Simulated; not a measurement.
Geometry relaxation, with input and output: CH6AlNO

The run: geometry relaxation of CH6AlNO. Method and program: RKS PBE0-D4/def2-SVP.

The input holds or restrains some coordinates. Figures and captions count atoms from 1; the log counts them from 0 in places.

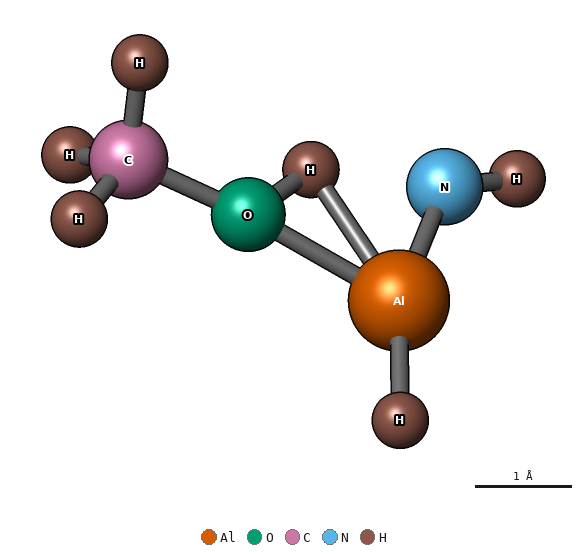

Fig. 1: The input geometry (ball-and-stick view, seen at a tilt). Sticks mark near contacts. Bond lengths as drawn: Al–H 1.54 to 1.75 Å, Al–N 1.71 Å, Al–O 1.82 Å, C–H 1.09 Å, C–O 1.40 Å, H–N 1.01 Å and H–O 1.12 Å.

Input file
```yaml
crystal:
  periodic: [false, false, false]
  atoms:
    - {symbol: Al, position_ang: [-0.809800, -1.175000, 0.794600]}
    - {symbol: O, position_ang: [0.292900, -0.099200, -0.174400]}
    - {symbol: C, position_ang: [1.235800, 0.578000, -0.965200]}
    - {symbol: N, position_ang: [-1.800400, 0.190000, 1.072100]}
    - {symbol: H, position_ang: [-0.550100, 0.477500, 0.280800]}
    - {symbol: H, position_ang: [-0.264100, -2.609300, 0.833800]}
    - {symbol: H, position_ang: [0.760500, 0.998700, -1.855100]}
    - {symbol: H, position_ang: [1.706500, 1.383900, -0.396200]}
    - {symbol: H, position_ang: [2.004400, -0.133100, -1.275200]}
    - {symbol: H, position_ang: [-2.575700, 0.388400, 1.684800]}
basis:
  gaussian: {orbitals: def2-SVP}
hamiltonian: {xc: pbe0, dispersion: d4}
relax: {f_tol: 0.04, max_steps: 150, escape_saddle: false, constraints: [{distance: [1, 4]}, {distance: [0, 1]}, {distance: [3, 4]}]}
```

Launch command:
```bash
dft run in.yaml --threads 4 --pin off --events-out ev --progress --plain --max-ram 9574MiB
```

What the program printed
```
Functional definition: PBE0
  name "PBE0"
  cite "Adamo & Barone, J. Chem. Phys. 110, 6158 (1999) doi:10.1063/1.478522"
  cite "Perdew, Burke & Ernzerhof, Phys. Rev. Lett. 77, 3865 (1996) doi:10.1103/PhysRevLett.77.3865"
  parent pbe
  parameter a = 0.25
  parameter kappa = 0.804
  parameter beta = 0.06672455060314922
  exchange = (1 - a)*pbe_x(kappa = kappa, mu = beta*pi^2/3) + a*exact_x
  correlation = pbe_c(beta = beta)
963 factors; integrals over basis functions are off by at most 5.2e-4 eV
mean field evaluation 1: about -11242.7591 eV, gradient 7.0e1 eV
mean field evaluation 2: about -11190.5237 eV, gradient 1.3e2 eV
mean field evaluation 4: about -11253.1521 eV, gradient 1.4e1 eV
mean field evaluation 8: about -11253.5670 eV, gradient 2.1e-1 eV
mean field evaluation 16: about -11253.5671 eV, gradient 1.2e-5 eV
mean field -11253.56714769 eV, -413.5609647359 hartree, gradient 1.2e-5 eV, S^2 0.000000; 0 other end points of the search recorded, 0 dependent functions left out
the calculation of the forces begins
reference -11253.56717807 eV, -413.5609658523 hartree; 20, 20 occupied and 70, 70 virtual orbitals, 963 factors
relax step   1: F+E_penalty+E_count = -11253.69618835 eV  Δ(F+E_penalty+E_count) = +0.000e0 eV  max|allowed force component| = 1.619e0 eV/Å  Δτ_max = 0.0000 Å  (26 SCF iters, accepted)
  distance O 1 - H 4 held at 1.118230 Å   reaction = -1.6669e-1 eV/Å
  distance Al 0 - O 1 held at 1.819960 Å   reaction = -4.8519e-1 eV/Å
  distance N 3 - H 4 held at 1.507336 Å   reaction = +5.2343e-1 eV/Å
these checks for a lower state are left out or cut short: starts, cluster_reference, orbital_swaps, neighbouring_geometries, increment
963 factors; integrals over basis functions are off by at most 5.9e-4 eV
mean field -11253.76162963 eV, -413.5681118153 hartree, gradient 1.1e-5 eV, S^2 0.000000; 0 other end points of the search recorded, 0 dependent functions left out
[... from here on the field's lines of each further geometry are left out, up to the last ...]
relax step   2: F+E_penalty+E_count = -11253.89116664 eV  Δ(F+E_penalty+E_count) = -1.950e-1 eV  max|allowed force component| = 4.202e-1 eV/Å  Δτ_max = 0.0915 Å  (30 SCF iters, accepted)
relax step   3: F+E_penalty+E_count = -11253.94121481 eV  Δ(F+E_penalty+E_count) = -5.005e-2 eV  max|allowed force component| = 3.799e-1 eV/Å  Δτ_max = 0.0726 Å  (29 SCF iters, accepted)
relax step   4: F+E_penalty+E_count = -11253.97092701 eV  Δ(F+E_penalty+E_count) = -2.971e-2 eV  max|allowed force component| = 1.211e0 eV/Å  Δτ_max = 0.1999 Å  (28 SCF iters, accepted)
relax step   5: F+E_penalty+E_count = -11253.99507530 eV  Δ(F+E_penalty+E_count) = -2.415e-2 eV  max|allowed force component| = 1.248e-1 eV/Å  Δτ_max = 0.0564 Å  (29 SCF iters, accepted)
relax step   6: F+E_penalty+E_count = -11254.00381431 eV  Δ(F+E_penalty+E_count) = -8.739e-3 eV  max|allowed force component| = 2.579e-1 eV/Å  Δτ_max = 0.1097 Å  (28 SCF iters, accepted)
relax step   7: F+E_penalty+E_count = -11254.01835340 eV  Δ(F+E_penalty+E_count) = -1.454e-2 eV  max|allowed force component| = 1.188e-1 eV/Å  Δτ_max = 0.1228 Å  (27 SCF iters, accepted)
relax step   8: F+E_penalty+E_count = -11254.01695146 eV  Δ(F+E_penalty+E_count) = +1.402e-3 eV  max|allowed force component| = 4.897e-1 eV/Å  Δτ_max = 0.1942 Å  (28 SCF iters, rejected (line search))
relax step   9: F+E_penalty+E_count = -11254.02903608 eV  Δ(F+E_penalty+E_count) = -1.068e-2 eV  max|allowed force component| = 4.210e-2 eV/Å  Δτ_max = 0.0968 Å  (28 SCF iters, accepted)
relax step  10: F+E_penalty+E_count = -11254.03263440 eV  Δ(F+E_penalty+E_count) = -3.598e-3 eV  max|allowed force component| = 1.930e-1 eV/Å  Δτ_max = 0.0982 Å  (28 SCF iters, accepted)
the calculation of the forces begins
reference -11253.90234297 eV, -413.5732829351 hartree; 20, 20 occupied and 70, 70 virtual orbitals, 963 factors
relax step  11: F+E_penalty+E_count = -11254.03540428 eV  Δ(F+E_penalty+E_count) = -2.770e-3 eV  max|allowed force component| = 1.264e-2 eV/Å  Δτ_max = 0.0294 Å  (29 SCF iters, accepted)
  distance O 1 - H 4 held at 1.118230 Å   reaction = -8.0806e-1 eV/Å
  distance Al 0 - O 1 held at 1.819960 Å   reaction = -8.7921e-1 eV/Å
  distance N 3 - H 4 held at 1.507336 Å   reaction = +6.0627e-1 eV/Å
963 factors; integrals over basis functions are off by at most 6.4e-4 eV
mean field evaluation 96: about -11253.9022 eV, gradient 2.3e-1 eV
```

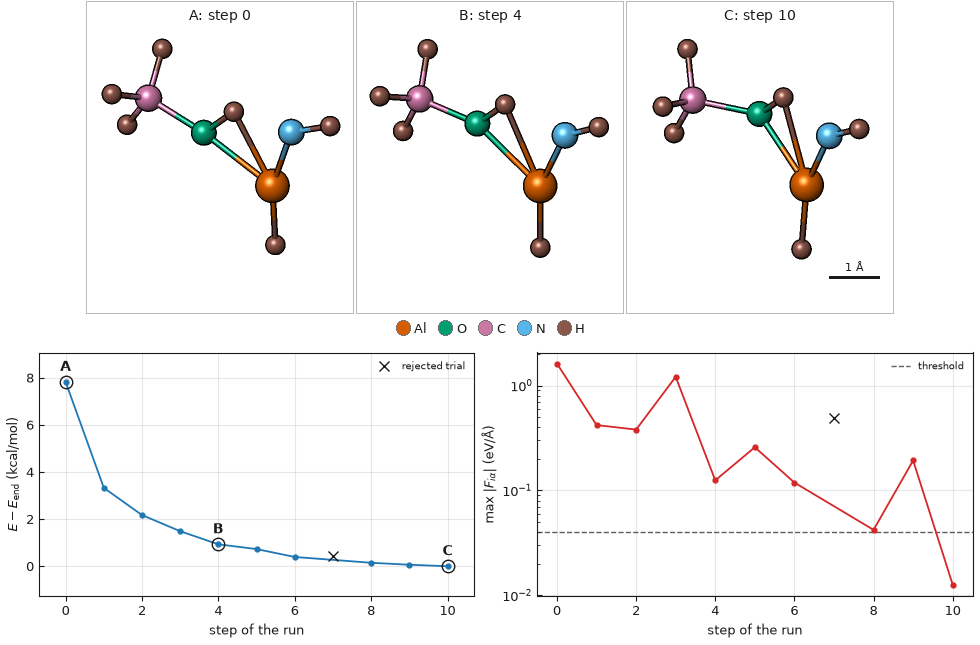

Fig. 2: Frames of the restrained relaxation (ball-and-stick view, seen at a tilt) above the curves, on which the letters mark them (the first geometry is step 0 here and step 1 in the log).

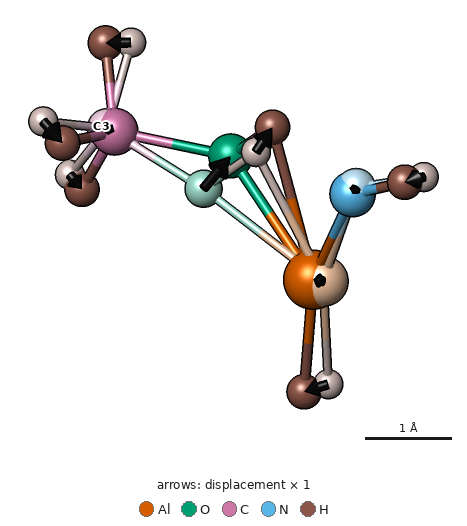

Fig. 3: Start (faint) and end (solid) with the displacements as black arrows, at true length (ball-and-stick view, seen at a tilt). The two geometries are laid on each other by the best rigid fit. After 10 geometry steps the energy has fallen by 7.82 kcal/mol. Largest force component left free by the constraints: 1.6 eV/Å at the start, 0.013 eV/Å at the end. The line search rejected the trial step at point 7 (counted from 0) and went back. O2 moves most after the best rigid fit: 0.53 Å. Largest moves by element: O 0.53 Å, H 0.36 Å, Al 0.14 Å, C 0.10 Å, N 0.09 Å. Among the contacts that change: Al1–H5 1.750 → 1.889 Å, Al1–H6 1.535 → 1.576 Å, C3–H7 1.093 → 1.104 Å, Al1–N4 1.709 → 1.700 Å. Among the angles that change: Al1–O2–C3 172.5° → 136.2°, Al1–N4–H10 134.6° → 147.5°, Al1–O2–H5 68.4° → 75.9°. (Atoms are counted from 1 in the order of the input.)

```
mean field -11253.90231275 eV, -413.5732818246 hartree, gradient 1.8e-5 eV, S^2 0.000000; 1 other end points of the search recorded, 0 dependent functions left out
the calculation of the forces begins
reference -11253.90234297 eV, -413.5732829351 hartree; 20, 20 occupied and 70, 70 virtual orbitals, 963 factors
Total energy: -11254.03543449 eV, -413.5781739584 hartree
Atom 0 at    -0.692835    -1.162629     0.717864 Å, force    -0.555442    -0.630512     0.219164 eV/Å
Atom 1 at     0.459580     0.168699     0.257690 Å, force     1.242050     0.264114    -0.425699 eV/Å
Atom 2 at     1.184507     0.533886    -0.893246 Å, force    -0.004242    -0.007662     0.001972 eV/Å
Atom 3 at    -1.780991     0.110199     1.012360 Å, force     0.520910     0.234536    -0.197798 eV/Å
Atom 4 at    -0.482132     0.705590     0.532219 Å, force    -1.202771     0.145526     0.393766 eV/Å
Atom 5 at    -0.184254    -2.647369     0.578934 Å, force    -0.000271    -0.006944    -0.000349 eV/Å
Atom 6 at     0.509970     0.753245    -1.738738 Å, force    -0.007162     0.001035     0.006858 eV/Å
Atom 7 at     1.794693     1.425616    -0.684929 Å, force    -0.001114    -0.002430    -0.000834 eV/Å
Atom 8 at     1.856208    -0.287479    -1.183118 Å, force     0.009324    -0.000039     0.000222 eV/Å
Atom 9 at    -2.664745     0.400142     1.400964 Å, force    -0.001281     0.002375     0.002698 eV/Å
Dipole moment:     0.407443     0.019371    -0.320584 e Å
```

Trajectory as extended XYZ (Å, eV, eV/Å), 11 frames, from step=1 to step=11
```
10
Properties=species:S:1:pos:R:3:forces:R:3 step=1 energy=-11253.69619
Al   -0.8098   -1.1750    0.7946   -0.3483  -0.8210   0.3241
O     0.2929   -0.0992   -0.1744   -0.1232   0.4674   0.0728
C     1.2358    0.5780   -0.9652   -0.2473  -0.4266   0.2326
N    -1.8004    0.1900    1.0721    1.0965  -0.7406  -0.4435
H    -0.5501    0.4775    0.2808   -0.6035   1.6055  -0.0480
H    -0.2641   -2.6093    0.8338    0.0750  -0.6844   0.1004
H     0.7605    0.9987   -1.8551   -0.1271   0.1062  -0.2414
H     1.7065    1.3839   -0.3962    0.1266   0.2029   0.1621
H     2.0044   -0.1331   -1.2752    0.1990  -0.1262  -0.0970
H    -2.5757    0.3884    1.6848   -0.0477   0.4167  -0.0621
10
Properties=species:S:1:pos:R:3:forces:R:3 step=2 energy=-11253.89117
Al   -0.7916   -1.2035    0.7899   -0.0714  -0.7276   0.2226
O     0.2704   -0.0657   -0.1534    0.3834   0.7189  -0.4094
C     1.2252    0.5799   -0.9549   -0.0478  -0.4022   0.0880
N    -1.7649    0.1668    1.0701    0.3461  -0.1549  -0.0543
H    -0.5663    0.5601    0.2450   -0.7817   0.3960   0.4419
H    -0.2793   -2.6865    0.8404   -0.0377  -0.1291   0.0261
H     0.7547    0.9871   -1.8615   -0.0164   0.0231  -0.0736
H     1.7001    1.4002   -0.3977    0.0476   0.0469   0.0370
H     1.9968   -0.1429   -1.2490    0.0794  -0.0098  -0.0485
H    -2.5452    0.4045    1.6710    0.0983   0.2387  -0.2298
10
Properties=species:S:1:pos:R:3:forces:R:3 step=3 energy=-11253.94122
Al   -0.7455   -1.2113    0.8135   -0.2195  -0.5624   0.1242
O     0.2436   -0.0157   -0.1376    0.9740   0.6645  -0.6603
C     1.2192    0.5765   -0.9566    0.0388  -0.2414   0.0823
N    -1.7483    0.1401    1.0848   -0.0656   0.1846   0.1871
H    -0.5743    0.6262    0.2741   -1.0136  -0.1490   0.4982
H    -0.2745   -2.7235    0.8407   -0.0064   0.1117   0.0097
H     0.7555    1.0022   -1.8631    0.0236  -0.0308   0.0378
H     1.7381    1.3825   -0.4084   -0.0127  -0.0558  -0.0527
H     1.9643   -0.1744   -1.2627   -0.0458   0.0209   0.0204
H    -2.5781    0.3973    1.6153    0.3274   0.0578  -0.2466
10
Properties=species:S:1:pos:R:3:forces:R:3 step=4 energy=-11253.97093
Al   -0.7242   -1.1874    0.7706   -0.3404  -0.1820   0.2335
O     0.2091    0.1202   -0.0845    0.7392  -0.0807  -0.3346
C     1.2138    0.5511   -0.9383    0.2695   0.0888  -0.1923
N    -1.7786    0.1026    1.1360    1.5600  -0.2875  -0.9538
H    -0.6639    0.6952    0.3125   -1.0984  -0.0279   0.7002
H    -0.1381   -2.6519    0.7132   -0.0323   0.0241   0.0201
H     0.7869    0.9370   -1.8789    0.0577   0.0120  -0.0381
H     1.8124    1.3489   -0.4633    0.0005  -0.0583  -0.0715
H     1.8754   -0.2973   -1.1726    0.0548   0.0836  -0.0525
H    -2.5929    0.3816    1.6054   -1.2106   0.4279   0.6890
10
Properties=species:S:1:pos:R:3:forces:R:3 step=5 energy=-11253.99508
Al   -0.7335   -1.1912    0.7676   -0.3172  -0.3522   0.3229
O     0.2107    0.1023   -0.0972    1.0494  -0.0063  -0.6685
C     1.2268    0.5592   -0.9461    0.0675   0.0111  -0.0735
N    -1.7815    0.1003    1.1437    0.4532   0.0962  -0.3647
H    -0.6729    0.6656    0.2931   -1.0751   0.2102   0.7478
H    -0.1769   -2.6707    0.7447   -0.0190   0.0683  -0.0101
H     0.8076    0.9489   -1.8899   -0.0105  -0.0136   0.0385
H     1.8125    1.3630   -0.4648   -0.0768  -0.0714  -0.0004
H     1.9164   -0.2653   -1.1944   -0.0953   0.0373   0.0659
H    -2.6092    0.3878    1.6432    0.0238   0.0204  -0.0579
10
Properties=species:S:1:pos:R:3:forces:R:3 step=6 energy=-11254.00381
Al   -0.7220   -1.1880    0.7600   -0.3827  -0.3292   0.2614
O     0.2641    0.1353   -0.0072    1.2548  -0.0107  -0.6757
C     1.2258    0.5562   -0.9457   -0.2314  -0.0322   0.2579
N    -1.7964    0.0800    1.1217    0.6030   0.1928  -0.4158
H    -0.6396    0.6795    0.3637   -1.2047   0.1940   0.6285
H    -0.1670   -2.6601    0.7076    0.0121  -0.0192  -0.0078
H     0.7471    0.9163   -1.8684   -0.0438   0.0054  -0.0678
H     1.8324    1.3683   -0.5189    0.0526   0.0376  -0.0154
H     1.8877   -0.2833   -1.1939    0.0473  -0.0516  -0.0288
H    -2.6323    0.3956    1.5810   -0.1070   0.0131   0.0636
10
Properties=species:S:1:pos:R:3:forces:R:3 step=7 energy=-11254.01835
Al   -0.7191   -1.1801    0.7465   -0.3971  -0.4894   0.2269
O     0.3381    0.1478    0.0899    1.1716   0.0738  -0.3799
C     1.2183    0.5518   -0.9248   -0.0974  -0.0362  -0.0265
N    -1.8030    0.0872    1.0750    0.5343   0.2406  -0.2983
H    -0.5864    0.6855    0.4163   -1.2091   0.2127   0.5380
H    -0.1836   -2.6589    0.6619    0.0049  -0.0122  -0.0026
H     0.6619    0.8523   -1.8259   -0.0088   0.0231  -0.0846
H     1.8316    1.4021   -0.5886   -0.0004  -0.0107   0.0318
H     1.8859   -0.2811   -1.1879    0.0291  -0.0023  -0.0001
H    -2.6437    0.3933    1.5375   -0.0272   0.0007  -0.0047
10
Properties=species:S:1:pos:R:3:forces:R:3 step=8 energy=-11254.01695 accepted=F
Al   -0.7032   -1.1610    0.7178   -0.4106  -0.8485   0.2153
O     0.4394    0.1772    0.2530    1.5792   0.4409  -1.0128
C     1.1985    0.5400   -0.8995   -0.1972   0.1940   0.1310
N    -1.8027    0.0958    1.0079    0.2579   0.4349  -0.0505
H    -0.5149    0.7004    0.5099   -1.1957   0.2101   0.4587
H    -0.1931   -2.6510    0.5859   -0.0101   0.0599  -0.0062
H     0.5396    0.7588   -1.7730    0.1826  -0.0653   0.3827
H     1.8263    1.4358   -0.6876   -0.3354  -0.3513  -0.0048
H     1.8709   -0.2874   -1.1724   -0.0350  -0.0101   0.0437
H    -2.6606    0.3915    1.4579    0.1644  -0.0647  -0.1572
10
Properties=species:S:1:pos:R:3:forces:R:3 step=9 energy=-11254.02904
Al   -0.7068   -1.1721    0.7354   -0.4625  -0.5542   0.2139
O     0.3918    0.1638    0.1689    1.2259   0.1344  -0.4297
C     1.2041    0.5438   -0.9135   -0.0321   0.0187   0.0307
N    -1.7992    0.0933    1.0427    0.5112   0.2666  -0.2273
H    -0.5432    0.6985    0.4695   -1.2269   0.1654   0.4535
H    -0.1812   -2.6535    0.6292    0.0044  -0.0051  -0.0031
H     0.5980    0.8165   -1.7931   -0.0310  -0.0009  -0.0188
H     1.8256    1.4073   -0.6304    0.0048  -0.0130  -0.0143
H     1.8671   -0.2888   -1.1899    0.0150  -0.0061   0.0046
H    -2.6563    0.3912    1.4812   -0.0088  -0.0059  -0.0096
10
Properties=species:S:1:pos:R:3:forces:R:3 step=10 energy=-11254.03263
Al   -0.6961   -1.1608    0.7170   -0.5078  -0.6780   0.2465
O     0.4458    0.1771    0.2498    1.3467   0.3121  -0.6445
C     1.1924    0.5367   -0.8972   -0.1375   0.0311   0.0636
N    -1.7907    0.1044    1.0153    0.4465   0.2701  -0.1855
H    -0.5037    0.7064    0.5121   -1.1842   0.1687   0.4515
H    -0.1797   -2.6456    0.5881   -0.0041   0.0167  -0.0071
H     0.5263    0.7687   -1.7515    0.0844  -0.0223   0.1277
H     1.8192    1.4187   -0.6800   -0.0916  -0.0829  -0.0048
H     1.8530   -0.2953   -1.1819    0.0005  -0.0061   0.0029
H    -2.6666    0.3894    1.4282    0.0470  -0.0095  -0.0503
10
Properties=species:S:1:pos:R:3:forces:R:3 step=11 energy=-11254.03540
Al   -0.6928   -1.1626    0.7179   -0.5554  -0.6305   0.2192
O     0.4596    0.1687    0.2577    1.2421   0.2641  -0.4257
C     1.1845    0.5339   -0.8932   -0.0042  -0.0077   0.0020
N    -1.7810    0.1102    1.0124    0.5209   0.2345  -0.1978
H    -0.4821    0.7056    0.5322   -1.2028   0.1455   0.3938
H    -0.1843   -2.6474    0.5789   -0.0003  -0.0069  -0.0003
H     0.5100    0.7532   -1.7387   -0.0072   0.0010   0.0069
H     1.7947    1.4256   -0.6849   -0.0011  -0.0024  -0.0008
H     1.8562   -0.2875   -1.1831    0.0093   0.0000   0.0002
H    -2.6647    0.4001    1.4010   -0.0013   0.0024   0.0027
```

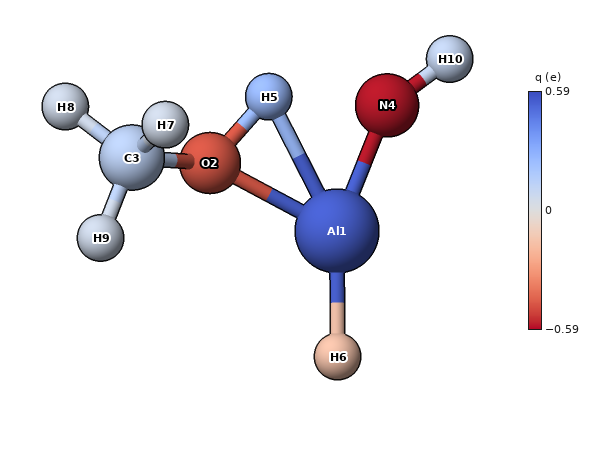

Fig. 4: Mulliken charges, as the colour of each atom (ball-and-stick view, seen at a tilt; atoms are numbered from 1 in the order of the input). By element: Al +0.53, O −0.45, C +0.13, N −0.56 and H −0.15 to +0.24 e.

Key numbers

```tsv
quantity	value
outcome	converged under the restraints of the input
total energy	−11254.0354 eV
mean-field energy	−11253.9023 eV
dispersion energy	−0.1331 eV
SCF solution under orbital rotations	stable
largest force (length of the vector) at the end, held atoms and coordinates included	1.339 eV/Å
dipole moment	2.49 D
hardware	4 threads of Arm Neoverse V1, 23 GiB of memory available, shared host
wall time	14 s (CPU time 48 s)
peak memory	0.18 GiB
```
